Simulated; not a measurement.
# Field-gradient calculation, with input and output: La

- system: La (P6₃/mmc, 2 atoms in the cell)
- method: DFT, LDA, PAW with the program's default frozen-core files, scalar-relativistic, no spin polarisation

The structure derives from an entry of the Crystallography Open Database. It belongs to a series of runs on one base structure; here: zz strain of +2 %, PAW files. Figures and captions count atoms from 1; the log counts them from 0 in places.

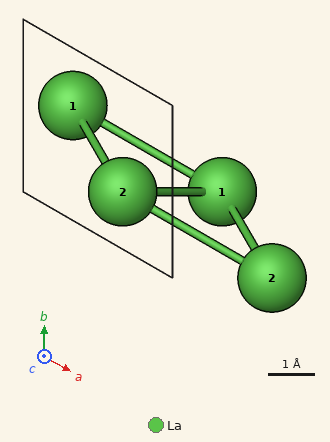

The input geometry (ball-and-stick view of the cell of the calculation, repeated 2 × 1 × 1, along the c axis; atoms are numbered from 1 in the order of the input). Near neighbours in the crystal (not all of them lie inside the picture): La has 12 La at 3.75 to 3.78 Å.

Key numbers

| quantity | value |
| --- | --- |
| outcome | converged |
| space group (tolerance 0.01 Å) | P6₃/mmc (194) |
| electrons treated | 22 |
| free energy | −12152.1134 eV |
| Fermi energy | 10.574 eV |
| pressure | −3.46 GPa |
| field gradient V_zz (10²¹ V/m²) | La −0.61, La −0.61 |
| largest force (length of the vector) | under 0.001 eV/Å |
| hardware | 1 thread of Intel Xeon (Granite Rapids), 64 GiB of memory available, shared host |
| wall time | 4 s |
| peak memory | 0.45 GiB |

The program warns: the field gradients leave out spin–orbit coupling.

Input file
```yaml
crystal:
  lattice:
    - [3.7500020507, 0.0, 0.0]
    - [-1.8750010253, 3.2475970401, 0.0]
    - [0.0, 0.0, 6.1914]
  atoms:
    - { symbol: La, position: [0.3333333333, 0.6666666667, 0.25] }
    - { symbol: La, position: [0.6666666667, 0.3333333333, 0.75] }
kpoints:
  mp_grid: { grid: [11, 11, 6] }
scf:
  occupations: { method: fermi_dirac, width: 0.05 }
hamiltonian:
  xc: lda
  pseudopotentials: { kind: paw }
output:
  forces: true
  stress: true
  eigenvalues: true
  efg: { contact_densities: true }
  write_density: true
  write_potential: true
  elf: true
  volumetric_format: npy
```

Command:
```bash
dft run input.yaml --threads 1 --pin off --max-ram 3072MiB --backend cpu --events-out ev --progress --plain --runs-dir out
```

Log
```
La: output.efg is read without spin–orbit coupling, which moves field gradients at and beside such atoms by some per cent and up to a factor of two; PAW files take it under magnetization.noncollinear and magnetization.spin_orbit
Engine: dft, x86_64-unknown-linux-gnu
Pseudopotentials: kind: paw
Pseudopotential: La, paw, valence charge 11, recommended cutoff 420 eV (normal), La.paw
Functional definition: SPW92
  exchange = slater_x
  correlation = pw_c
Crystal: 2 atoms, lattice volume = 75.402 Å³
Basis set: ecut = 420 eV, 1485 PW (Γ)
Bands: 15, of which v1, the nominal top of the filled ones, is band 11 counted from 1 (10 counted from 0)
Symmetry: 24 space group operations
Space group: P63/mmc (ITA 194), of the structure as read, at distance tolerance 4.2e-5 Å
k-points: 64 of 726
Non-local potential: La, projectors of the file, l = 0: 3, l = 1: 2, l = 2: 2, l = 3: 3
PAW form: soft (Blöchl's): semilocal exchange-correlation on the pseudo side does not see the compensation charge
PAW frozen core: La, regenerated for the run's functional, and the local potential with it (the file was generated under x = pbe(κ = 0.804, μ = 0.2195149727645171), c = pbe(β = 0.06672455060314922))
PAW one-centre angular grid: La, 590 points (default); XC on 64 Gauss nodes
Initial density: superposition of atomic densities (neutral atoms: chi_scale 0, normalization atom), corrected by the library's trained network
Initial wavefunctions: pseudopotential atomic-orbital guess
Functional: x = slater, c = lda
SCF iter   1: F=—  HF=-12152.116056 eV  |F-HF|=—  |Δ(HF+E_count)|=         —  Δρ=4.61e-3  dr2=9.97e-3  ethr=1.77e-3  ⟨swp⟩=5.8  Hψ=5274  notcnv=0
preconditioner: auto → Kerker (q_TF=auto, 2.222 Å⁻¹)  [metal: Δε(μ)=0.022 eV  Ē_g=12.133 eV  σ=0.050 eV  W_gap=0.11  n_scr=22 (ndim 8)  ℏωp=18.1 eV  f_vac=0.000  D(μ)=4.45/eV (n_scr^D=36)]
SCF iter   2: F=—  HF=-12152.113181 eV  |F-HF|=—  |Δ(HF+E_count)|=   2.88e-3  Δρ=2.27e-3  dr2=2.28e-3  ethr=4.53e-5  ⟨swp⟩=3.1  Hψ=2635  notcnv=0
SCF iter   3: F=—  HF=-12152.113354 eV  |F-HF|=—  |Δ(HF+E_count)|=   1.73e-4  Δρ=5.02e-4  dr2=1.81e-4  ethr=1.04e-5  ⟨swp⟩=3.6  Hψ=1779  notcnv=0
SCF iter   4: F=—  HF=-12152.113385 eV  |F-HF|=—  |Δ(HF+E_count)|=   3.10e-5  Δρ=8.56e-5  dr2=5.26e-6  ethr=8.21e-7  ⟨swp⟩=2.0  Hψ=1083  notcnv=0
SCF iter   5: F=—  HF=-12152.113383 eV  |F-HF|=—  |Δ(HF+E_count)|=   1.82e-6  Δρ=1.42e-5  dr2=2.04e-7  ethr=2.39e-8  ⟨swp⟩=2.2  Hψ=1622  notcnv=0
SCF iter   6: F=-12152.113383 eV  HF=-12152.113383 eV  |F-HF|=5.00e-10  |Δ(HF+E_count)|=   8.76e-9  Δρ=3.38e-6  dr2=6.61e-9  ethr=4.55e-10  ⟨swp⟩=11.7  Hψ=8231  notcnv=0
SCF 1 converged in 6 iterations: F = -12152.113383 eV  dr2 = 6.61e-9
  greatest PAW one-centre occupation: 0.975 electrons in one spin orbital (limit 2), on the La atom at site 1 (counted from 0), in its partial waves of l = 0
SCF converged after 6 iterations
Free energy (F): -12152.113383 eV
Harris-Foulkes:  -12152.113383 eV  (|F-HF|=5.00e-10)
Internal energy: -12152.077868 eV  (E = F + TS)
E sigma→0 (E₀):  -12152.095625 eV
Entropy (-TS):   -0.035515 eV (-17.758 meV/atom)
Fermi energy:    10.574010 eV
--- Per-component energies (eV) ---
  E_band       = -100.428652
  E_kinetic    = 384.812581
  E_local      = -686.782885  (includes V_loc(G=0)·N_el)
  E_nonlocal   = 197.220988
  E_hartree    = 215.451925
  E_xc         = -275.798650
  E_vxc        = -293.643876  (∫ρ·V_xc dr)
  E_paw        = -10486.894173  (= ΣΔE_a)
  E_vpaw       = -132.938160  (= ΣTr[D̂ρ^β])
  E_aug_tail   = -0.000000  (compensation charges beyond the density's cutoff)
  E_ewald      = -1500.733086
  E_core_change = 0.645433  (= ΣΔE_core)
  E_smearing   = -0.035515  (= −TS)
  E_closure    = -0.000000  (closes the sum)
  Σ components = -12152.113383   (vs F -12152.113383, Δ=0.00e0)
--- Forces (eV/Å), atoms counted from 1 ---
  atom   1  La    -0.00000000     0.00000000     0.00000000
  atom   2  La     0.00000000    -0.00000000     0.00000000
  max |Σ_I F_I| component: 1.39e-17 eV/Å
--- Stress (GPa, compression-positive) ---
       -3.283947       0.000000       0.000000
        0.000000      -3.283947       0.000000
        0.000000       0.000000      -3.826333
  P = ⅓ Tr σ = -3.4647 GPa (-34.647 kbar)
--- PAW observables at the nuclei: V_zz in 10²¹ V/m², potentials from the cell's mean, atoms counted from 1 ---
  atom   1  La V_zz =    -0.610900   η = 0.0000   by run symmetry: allowed
            electrostatic potential = -9876.095437 V   contact ρ = 2238489.523597 e/Å³
  atom   2  La V_zz =    -0.610900   η = 0.0000   by run symmetry: allowed
            electrostatic potential = -9876.095437 V   contact ρ = 2238489.523597 e/Å³
--- Band table (eV; the first three rows and the last of 64) ---
  k-point 0: bands = ["-22.3248", "-22.1485", "-6.5665", "-5.4039", "-5.4039", "-5.2561", "-5.2416", "-5.2416", "7.3426", "8.8362", "11.5289", "11.9063", "11.9063", "11.9313", "11.9804"]
  k-point 1: bands = ["-22.3133", "-22.1606", "-6.4881", "-5.3932", "-5.3932", "-5.3556", "-5.2527", "-5.2527", "7.5449", "8.8672", "11.4668", "11.7994", "11.8393", "11.9087", "11.9087"]
  k-point 2: bands = ["-22.2817", "-22.1935", "-6.2682", "-5.6170", "-5.3639", "-5.3639", "-5.2828", "-5.2828", "8.0671", "8.8815", "11.2151", "11.4385", "11.7986", "11.9297", "11.9297"]
  k-point 63: bands = ["-22.0944", "-22.0944", "-6.3430", "-6.3430", "-6.0238", "-6.0238", "-5.4923", "-5.4923", "9.8059", "9.8059", "10.4788", "10.4788", "11.4105", "11.4105", "11.9880"]
```

File rho_z.tsv
```
# z_ang	rho[e/angstrom^3]
# format = dft-planar-average/11
# lattice	3.750002051	-0.000000000	0.000000000
# lattice	-1.875001025	3.247597040	0.000000000
# lattice	0.000000000	0.000000000	6.191400000
# sites	2
# site	57	0.000000000	2.165064693	1.547850000
# site	57	1.875001025	1.082532347	4.643550000
0.000000	9.451509e-2
0.137587	9.816330e-2
0.275173	1.103262e-1
0.412760	1.345095e-1
0.550347	1.752590e-1
0.687933	2.344565e-1
0.825520	3.065729e-1
0.963107	3.785563e-1
1.100693	4.372697e-1
1.238280	4.773076e-1
1.375867	5.004915e-1
1.513453	5.099095e-1
1.651040	5.067988e-1
1.788627	4.907799e-1
1.926213	4.596114e-1
2.063800	4.101334e-1
2.201387	3.435195e-1
2.338973	2.695962e-1
2.476560	2.026833e-1
2.614147	1.525722e-1
2.751733	1.206259e-1
2.889320	1.030096e-1
3.026907	9.540810e-2
3.164493	9.540810e-2
3.302080	1.030096e-1
3.439667	1.206259e-1
3.577253	1.525722e-1
3.714840	2.026833e-1
3.852427	2.695962e-1
3.990013	3.435195e-1
4.127600	4.101334e-1
4.265187	4.596114e-1
4.402773	4.907799e-1
4.540360	5.067988e-1
4.677947	5.099095e-1
4.815533	5.004915e-1
4.953120	4.773076e-1
5.090707	4.372697e-1
5.228293	3.785563e-1
5.365880	3.065729e-1
5.503467	2.344565e-1
5.641053	1.752590e-1
5.778640	1.345095e-1
5.916227	1.103262e-1
6.053813	9.816330e-2
```

File v_z.tsv
```
# z_ang	v_es[eV]	v_tot[eV]
# format = dft-planar-average/11
# xc	lda
# density_cutoff_ev	1680
# datasets	La=:simpson_from_first_knot:soft:shift=-2456220
# lattice	3.750002051	-0.000000000	0.000000000
# lattice	-1.875001025	3.247597040	0.000000000
# lattice	0.000000000	0.000000000	6.191400000
# sites	2
# site	57	0.000000000	2.165064693	1.547850000
# site	57	1.875001025	1.082532347	4.643550000
0.000000	1.160577e1	3.913699e0
0.137587	1.144126e1	3.678882e0
0.275173	1.094111e1	2.965659e0
0.412760	1.005090e1	1.719301e0
0.550347	8.694804e0	-1.212667e-1
0.687933	6.746858e0	-2.646494e0
0.825520	4.347399e0	-5.668320e0
0.963107	1.958512e0	-8.655333e0
1.100693	6.952807e-2	-1.103615e1
1.238280	-1.065993e0	-1.251405e1
1.375867	-1.522994e0	-1.317609e1
1.513453	-1.610219e0	-1.335140e1
1.651040	-1.590297e0	-1.330184e1
1.788627	-1.363654e0	-1.292959e1
1.926213	-5.946667e-1	-1.189041e1
2.063800	9.275475e-1	-9.949666e0
2.201387	3.118557e0	-7.204638e0
2.338973	5.578555e0	-4.123970e0
2.476560	7.796602e0	-1.299224e0
2.614147	9.439706e0	8.800768e-1
2.751733	1.054815e1	2.412107e0
2.889320	1.123588e1	3.385005e0
3.026907	1.156433e1	3.854734e0
3.164493	1.156433e1	3.854734e0
3.302080	1.123588e1	3.385005e0
3.439667	1.054815e1	2.412107e0
3.577253	9.439706e0	8.800768e-1
3.714840	7.796602e0	-1.299224e0
3.852427	5.578555e0	-4.123970e0
3.990013	3.118557e0	-7.204638e0
4.127600	9.275475e-1	-9.949666e0
4.265187	-5.946667e-1	-1.189041e1
4.402773	-1.363654e0	-1.292959e1
4.540360	-1.590297e0	-1.330184e1
4.677947	-1.610219e0	-1.335140e1
4.815533	-1.522994e0	-1.317609e1
4.953120	-1.065993e0	-1.251405e1
5.090707	6.952807e-2	-1.103615e1
5.228293	1.958512e0	-8.655333e0
5.365880	4.347399e0	-5.668320e0
5.503467	6.746858e0	-2.646494e0
5.641053	8.694804e0	-1.212667e-1
5.778640	1.005090e1	1.719301e0
5.916227	1.094111e1	2.965659e0
6.053813	1.144126e1	3.678882e0
```

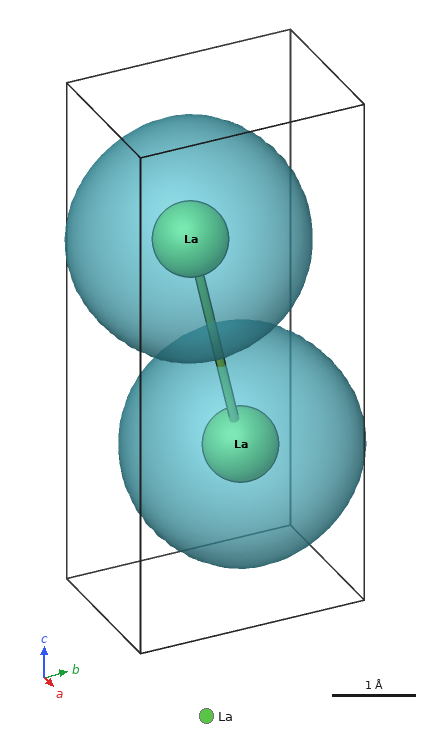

Isosurface of the valence electron density at 0.15 e/Å³ (cyan), seen slightly off an axis. Sticks mark near contacts. The outline is the cell set on symmetry axes. At this value the density breaks into separate islands; it holds about 80 % of the electrons treated as valence (semicore included). It is pinched off along the La–La (3.75 Å) contacts. On the grid the lowest density along these lines, outside the cores, is 0.1 e/Å³ (La–La, 3.75 Å). The fields are those of the smooth PAW valence density.

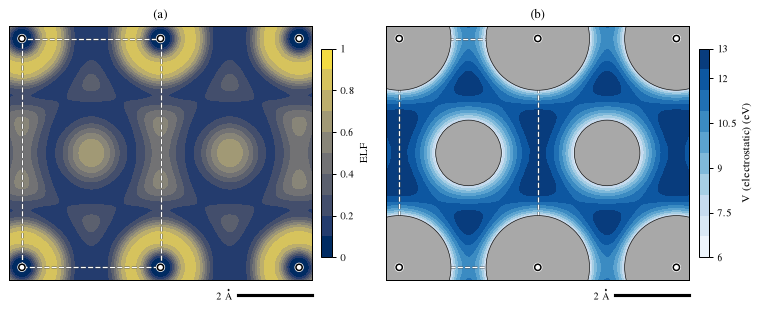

(a) electron localisation function; (b) electrostatic potential (local pseudopotential plus Hartree) felt by an electron on the (010) plane of the conventional cell. Circles mark the nuclei in the plane (La). Grey discs, where drawn, cover atomic cores. Atoms in the plane: La. La–La (3.75 Å): the ELF is about 0.15 at the midpoint; no shared electron pair. 5. The strong features right at La lie inside the PAW spheres (semicore, d or f shells) and say nothing about bonding. Outside the cores the potential energy rises away from the atoms and is highest about 2.3 Å from the nearest atoms; outside the discs it spans about 6 eV, and its zero is arbitrary.
